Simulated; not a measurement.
# Magnetic couplings in La₂CoMnO₆

La₂CoMnO₆ in the monoclinic space group P2₁/c, with a = 5.583 Å, b = 5.552 Å, c = 9.654 Å and β = 125.3°. The couplings belong to the ferromagnetic state, calculated with the PBEsol+U functional (a plane-wave cutoff of 420 eV and 6 × 4 × 4 k-points), with U = 3.5 eV on Co d and 4 eV on Mn d; the moments are 2.99 μB on Mn and 2.42 μB on Co, counted near the atoms alone. They come from small turns of the moments, whose directions were held while everything else could respond. Energies follow E = −Σ J(ij) e(i)·e(j) over all i ≠ j (each pair enters twice) with unit vectors e; J > 0 favours parallel moments.

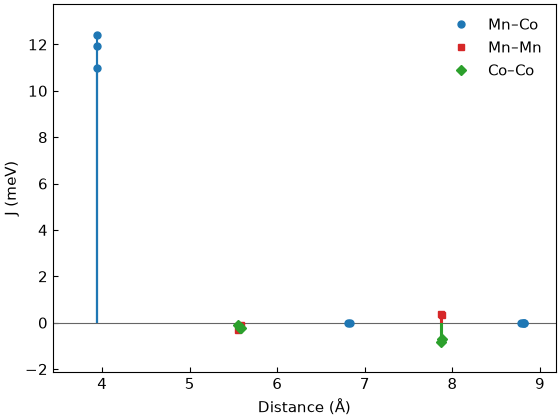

The strongest couplings join Mn–Co pairs 3.94 Å apart; they aren't all alike and run from 11.0 to 12.4 meV. The next strongest, −0.79 meV at 7.87 Å, favours antiparallel moments. No pair farther apart than 3.94 Å has more than a tenth of the largest coupling. As a check, the couplings were set against total energies of other collinear orders: the costliest of the four lies 143.0 meV a magnetic atom above this state in self-consistent runs, and 141.4 meV by the couplings. This is the order of the calculation; it isn't set against experiment here. The cell is a computed one from the Materials Project, not a measured one.

The larger couplings, nearest first:

| pair | distance (Å) | J (meV) |
| --- | --- | --- |
| Mn–Co | 3.94 | 11.0 to 12.4 |
| Co–Co | 7.87 | −0.79 |
| Co–Co | 7.88 | −0.69 |

Wall times of the underlying runs (PBEsol+U, spin-polarised, La2MnCoO6, 20 atoms, k-mesh 6×4×4, cutoff 420 eV), all on 16 threads of Arm Neoverse V2, shared host:

| run | runs | wall time |
| --- | --- | --- |
| SCF | 4 | 36 s to 5 min each |
| SCF, exchange couplings and bands, from a saved state | 1 | 18 min |

Each time is that of one step. Some steps read the files of earlier runs, which need not all be listed here.
